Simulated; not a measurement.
## CH₃AlBCl: single-point calculation

CH₃AlBCl, computed with RKS PBE0-D4/def2-TZVPP.

The geometry comes from this level: PBE0-D4/def2-TZVP.

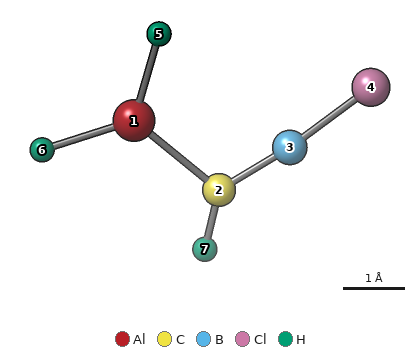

**Figure 1.** The structure as given in the input (ball-and-stick view, seen at a tilt; atoms are numbered from 1 in the order of the input). Sticks mark near contacts.

The input
```yaml
crystal:
  periodic: [false, false, false]
  atoms:
    - {symbol: Al, position_ang: [-0.336713, 1.129932, 0.240336]}
    - {symbol: C, position_ang: [0.470528, -0.573479, 0.592354]}
    - {symbol: B, position_ang: [0.282811, -1.315897, -0.540690]}
    - {symbol: Cl, position_ang: [-0.030165, -2.089505, -2.001230]}
    - {symbol: H, position_ang: [-1.016005, 1.349342, -1.178255]}
    - {symbol: H, position_ang: [-0.314495, 2.266589, 1.344279]}
    - {symbol: H, position_ang: [0.944039, -0.766983, 1.543206]}
basis:
  gaussian: {orbitals: def2-TZVPP}
hamiltonian: {xc: pbe0, dispersion: d4}
output: {orbitals: {seedname: orbitals}}
```

Launch command:
```bash
dft run in.yaml --threads 2 --pin off --events-out ev --progress --plain --max-ram 4352MiB
```

Log
```
Functional definition: PBE0
  name "PBE0"
  cite "Adamo & Barone, J. Chem. Phys. 110, 6158 (1999) doi:10.1063/1.478522"
  cite "Perdew, Burke & Ernzerhof, Phys. Rev. Lett. 77, 3865 (1996) doi:10.1103/PhysRevLett.77.3865"
  parent pbe
  parameter a = 0.25
  parameter kappa = 0.804
  parameter beta = 0.06672455060314922
  exchange = (1 - a)*pbe_x(kappa = kappa, mu = beta*pi^2/3) + a*exact_x
  correlation = pbe_c(beta = beta)
1151 factors; their error is unknown
mean field evaluation 1: about -20863.3561 eV, gradient 6.3e1 eV
mean field evaluation 2: about -20846.4575 eV, gradient 8.9e1 eV
mean field evaluation 4: about -20872.7722 eV, gradient 6.9e0 eV
mean field evaluation 8: about -20872.9473 eV, gradient 2.0e-1 eV
mean field evaluation 16: about -20872.9474 eV, gradient 1.9e-5 eV
mean field -20872.94738207 eV, -767.0666680990 hartree, gradient 1.9e-5 eV, S^2 0.000000; 0 other end points of the search recorded, 0 dependent functions left out
reference -20872.94741619 eV, -767.0666693532 hartree; 22, 22 occupied and 166, 166 virtual orbitals, 1151 factors
Total energy: -20873.08270897 eV, -767.0716412709 hartree
```

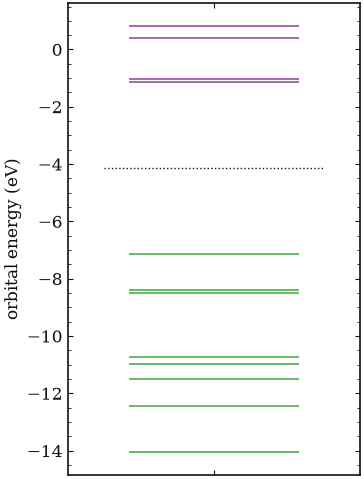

**Figure 2.** Orbital energies near the frontier; the dotted line parts filled from empty levels, and levels within 0.02 eV of each other stand side by side. Highest filled −7.13 eV, lowest empty −1.13 eV, 6.00 eV apart.

Key numbers

| quantity | value |
| --- | --- |
| outcome | converged |
| total energy | −20873.0827 eV |
| mean-field energy | −20872.9474 eV |
| dispersion energy | −0.1353 eV |
| SCF solution under orbital rotations | stable |
| HOMO | −7.13 eV |
| LUMO | −1.13 eV |
| hardware | 2 threads of Arm Neoverse V2, 23 GiB of memory available, shared host |
| wall time | 2.4 s (CPU time 4.5 s) |
| peak memory | 0.39 GiB |
